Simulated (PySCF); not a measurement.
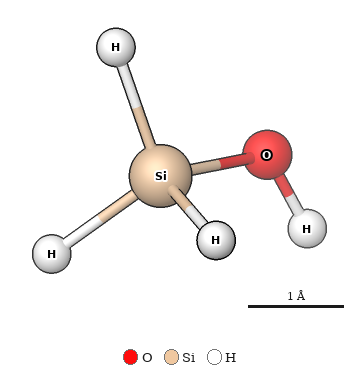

Fig. 1: The input geometry (ball-and-stick view, seen at a tilt).

# Run report: SiH4O, excited-state calculation

The run: excited-state calculation of SiH4O. Method and program: TDDFT (PBE)/6-311+G**, RKS (PySCF 2.14.0).

The geometry comes from this level: PBE0-D4/def2-TZVP.

Input file (run.py)
```python
from pyscf import gto, dft, tdscf

system = gto.M(
    atom='''
O        0.636700      -1.030300       0.419000
Si      -0.035700       0.346500      -0.187000
H        0.069100      -1.629200       0.904700
H       -1.128300       0.045700      -1.152800
H        1.060500       1.064900      -0.875600
H       -0.602300       1.202400       0.891700
''',
    basis='6-311+g**',
    max_memory=1860,
    verbose=4,
)

myscf = dft.RKS(system)
myscf.xc = 'pbe'
myscf.conv_tol = 1e-10
myscf.grids.level = 4
myscf.kernel()
if not myscf.converged:
    myscf = myscf.newton().run(myscf.mo_coeff, myscf.mo_occ)

energy = myscf.e_tot
print('Final energy', energy)

td = myscf.TDDFT()
td.nstates = 3
td.kernel()
td.analyze()
roots = td.e * 27.211386
osc = td.oscillator_strength()
print('state   eV      nm      f')
for i, (w, f) in enumerate(zip(roots, osc), 1):
    print('%3d %9.4f %8.1f %9.5f' % (i, w, 1239.842 / w, f))
```

Hardware: 1 thread of Arm Neoverse V1, 24 GiB of memory available, shared host.

Launched with:
```bash
OMP_NUM_THREADS=1 python run.py
```

The program's output
```
PySCF version 2.14.0

[INPUT] num. atoms = 6
[INPUT] num. electrons = 26
[INPUT] charge = 0
[INPUT] spin (= nelec alpha-beta = 2S) = 0
[INPUT] symmetry False subgroup None
[INPUT] Mole.unit = angstrom
[INPUT] Symbol           X                Y                Z      unit          X                Y                Z       unit  Magmom
[INPUT]  1 O      0.636700000000  -1.030300000000   0.419000000000 AA    1.203188623511  -1.946984826139   0.791795246193 Bohr   0.0
[INPUT]  2 Si    -0.035700000000   0.346500000000  -0.187000000000 AA   -0.067463222647   0.654790102162  -0.353378785294 Bohr   0.0
[INPUT]  3 H      0.069100000000  -1.629200000000   0.904700000000 AA    0.130580075207  -3.078741802141   1.709635224894 Bohr   0.0
[INPUT]  4 H     -1.128300000000   0.045700000000  -1.152800000000 AA   -2.132177986347   0.086360483893  -2.178476276399 Bohr   0.0
[INPUT]  5 H      1.060500000000   1.064900000000  -0.875600000000 AA    2.004054555101   2.012369350049  -1.654644194669 Bohr   0.0
[INPUT]  6 H     -0.602300000000   1.202400000000   0.891700000000 AA   -1.138182044826   2.272206692177   1.685068785275 Bohr   0.0

nuclear repulsion = 64.7548918080957
number of shells = 40
number of NR pGTOs = 116
number of NR cGTOs = 76
basis = 6-311+g**
ecp = {}

******** <class 'pyscf.dft.rks.RKS'> ********
method = RKS
initial guess = minao
damping factor = 0
level_shift factor = 0
DIIS = <class 'pyscf.scf.diis.CDIIS'>
diis_start_cycle = 1
diis_space = 8
diis_damp = 0
SCF conv_tol = 1e-10
SCF conv_tol_grad = None
SCF max_cycles = 50
direct_scf = True
direct_scf_tol = 1e-13
XC library pyscf.dft.libxc version 7.0.0
    S. Lehtola, C. Steigemann, M. J.T. Oliveira, and M. A.L. Marques.,  SoftwareX 7, 1–5 (2018)
XC functionals = pbe
    J. P. Perdew, K. Burke, and M. Ernzerhof.,  Phys. Rev. Lett. 77, 3865 (1996)
    J. P. Perdew, K. Burke, and M. Ernzerhof.,  Phys. Rev. Lett. 78, 1396 (1997)
    J. P. Perdew, K. Burke, and M. Ernzerhof.,  Phys. Rev. Lett. 77, 3865 (1996)
    J. P. Perdew, K. Burke, and M. Ernzerhof.,  Phys. Rev. Lett. 78, 1396 (1997)
radial grids:
    Treutler-Ahlrichs [JCP 102, 346 (1995); DOI:10.1063/1.469408] (M4) radial grids

becke partition: Becke, JCP 88, 2547 (1988); DOI:10.1063/1.454033
pruning grids: <function nwchem_prune>
grids dens level: 4
symmetrized grids: False
atomic radii adjust function: <function treutler_atomic_radii_adjust>
small_rho_cutoff = 0
Set gradient conv threshold to 1e-05
Initial guess from minao.
tot grids = 120016
init E= -366.886536669773
  HOMO = -0.339700073252176  LUMO = -0.0673548942889186  gap/eV = 7.41089
cycle= 1 E= -366.815395946748  delta_E= 0.0711  |g|= 0.842  |ddm|= 1.68
  HOMO = -0.100046408479368  LUMO = -0.017182016726635  gap/eV = 2.25485
cycle= 2 E= -366.128178681591  delta_E= 0.687  |g|= 1.99  |ddm|= 1.81
  HOMO = -0.269595026729413  LUMO = -0.0456895309272679  gap/eV = 6.09278
cycle= 3 E= -366.93322084145  delta_E= -0.805  |g|= 0.127  |ddm|= 1.57
  HOMO = -0.26670864162803  LUMO = -0.041916455069963  gap/eV = 6.11691
cycle= 4 E= -366.937566450693  delta_E= -0.00435  |g|= 0.0319  |ddm|= 0.171
  HOMO = -0.266324321572388  LUMO = -0.04190997237598  gap/eV = 6.10663
cycle= 5 E= -366.937829081672  delta_E= -0.000263  |g|= 0.00435  |ddm|= 0.0375
  HOMO = -0.2664102292695  LUMO = -0.0418511038732856  gap/eV = 6.11057
cycle= 6 E= -366.937833103094  delta_E= -4.02e-06  |g|= 0.000641  |ddm|= 0.00385
  HOMO = -0.266549411999354  LUMO = -0.0419177824299284  gap/eV = 6.11254
cycle= 7 E= -366.937833209403  delta_E= -1.06e-07  |g|= 0.000116  |ddm|= 0.000871
  HOMO = -0.266544561095478  LUMO = -0.0419154115703929  gap/eV = 6.11247
cycle= 8 E= -366.937833214903  delta_E= -5.5e-09  |g|= 1.96e-05  |ddm|= 0.000202
  HOMO = -0.266546159709173  LUMO = -0.0419158009768414  gap/eV = 6.11250
cycle= 9 E= -366.937833215031  delta_E= -1.29e-10  |g|= 3.79e-06  |ddm|= 2.65e-05
  HOMO = -0.266545640762817  LUMO = -0.0419155253366184  gap/eV = 6.11250
cycle= 10 E= -366.937833215039  delta_E= -7.16e-12  |g|= 1.08e-06  |ddm|= 4.51e-06
  HOMO = -0.266545818463637  LUMO = -0.0419156320100635  gap/eV = 6.11250
```

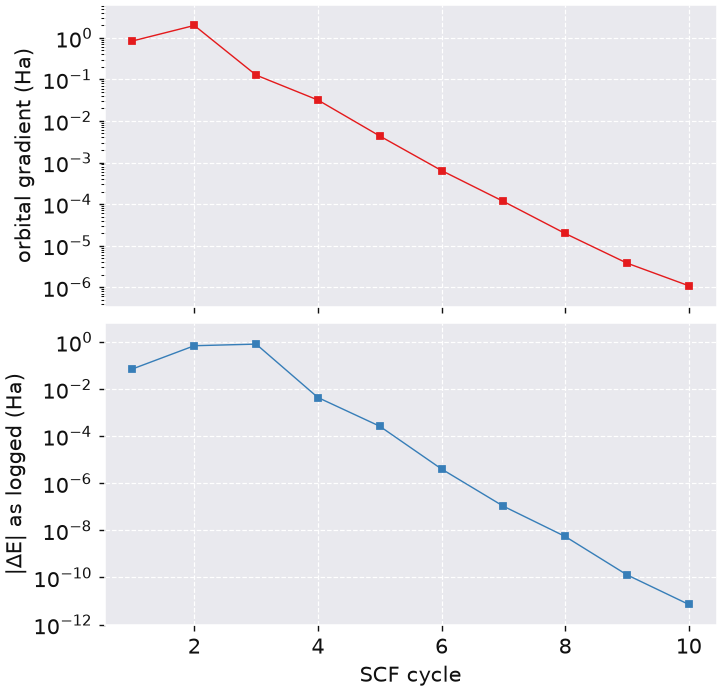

Fig. 2: Convergence of the self-consistent field: orbital gradient and size of the energy change against the SCF cycle. The residual comes down, with one marked jump up, by a factor of about 2.5, at step 2.

```
Extra cycle  E= -366.937833215036  delta_E= 2.96e-12  |g|= 1.25e-06  |ddm|= 2.22e-06
converged SCF energy = -366.937833215036
Final energy -366.93783321503565

******** <class 'pyscf.tdscf.rks.CasidaTDDFT'> for <class 'pyscf.dft.rks.RKS'> ********
nstates = 3 singlet
deg_eia_thresh = 1.000e-03
wfnsym = None
conv_tol = 1e-05
eigh lindep = 1e-12
eigh level_shift = 0
eigh max_cycle = 100

Excitation energies (eV)
[6.19651001 6.88910507 7.29704054]

** Singlet excitation energies and oscillator strengths **
      13 -> 14        0.70636
      12 -> 14       -0.70452
      13 -> 15       -0.70510

** Transition electric dipole moments (AU) **
state          X           Y           Z        Dip. S.      Osc.
  1        -0.0241     -0.0527     -0.0931      0.0120      0.0018
  2         0.0141     -0.1814      0.0991      0.0429      0.0072
  3         0.1024      0.2246      0.3966      0.2182      0.0390

** Transition velocity dipole moments (imaginary part, AU) **
state          X           Y           Z        Dip. S.      Osc.
  1        -0.0064     -0.0141     -0.0249      0.0009      0.0025
  2         0.0106     -0.0483      0.0246      0.0031      0.0080
  3         0.0274      0.0601      0.1061      0.0156      0.0388

** Transition magnetic dipole moments (imaginary part, AU) **
state          X           Y           Z
  1        -0.9654     -0.0979      0.3048
  2        -0.2757     -0.6042     -1.0675
  3        -0.0575      0.0287     -0.0014
state   eV      nm      f
  1    6.1965    200.1   0.00183
  2    6.8891    180.0   0.00725
  3    7.2970    169.9   0.03900
```

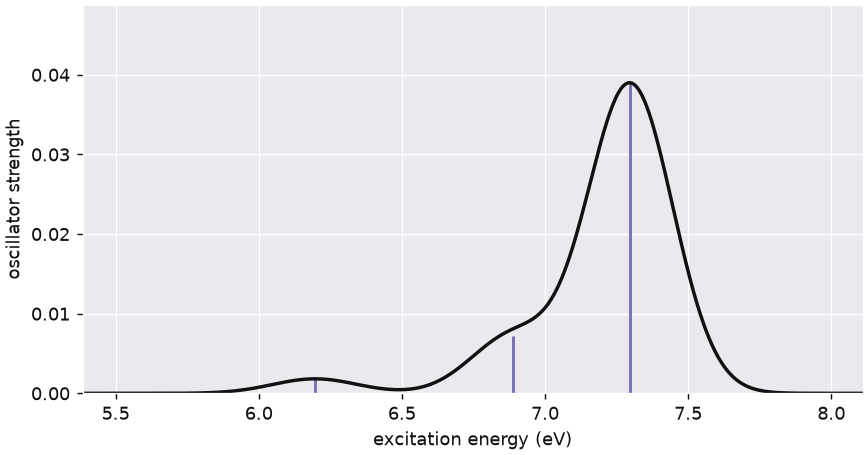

Fig. 3: Computed excitations as sticks (degenerate states added up, dark ones marked on the axis), with a Gaussian envelope of 0.35 eV full width at half maximum, scaled to the tallest. Of the 3 states the lowest lies at 6.20 eV (f = 0.002); the strongest line is at 7.30 eV, or 170 nm (f = 0.039).

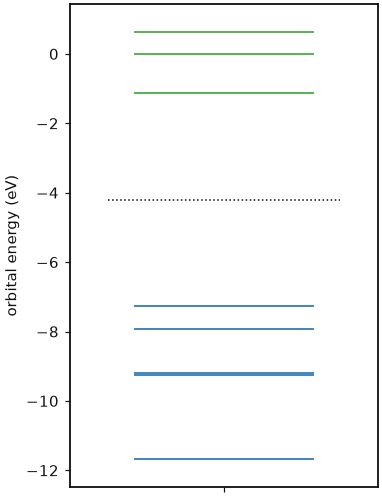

Fig. 4: Orbital energies near the frontier; the dotted line parts filled from empty levels, and levels within 0.02 eV of each other stand side by side. Highest filled −7.25 eV, lowest empty −1.14 eV, 6.11 eV apart.

Summary

| quantity | value |
| --- | --- |
| outcome | converged |
| total energy | −366.937833 hartree |
| basis functions | 76 |
| HOMO | −7.25 eV |
| LUMO | −1.14 eV |
| dipole moment | 1.45 D |
| lowest excitation | 6.20 eV |
| wall time | 39 s |
| peak memory | 0.51 GiB |
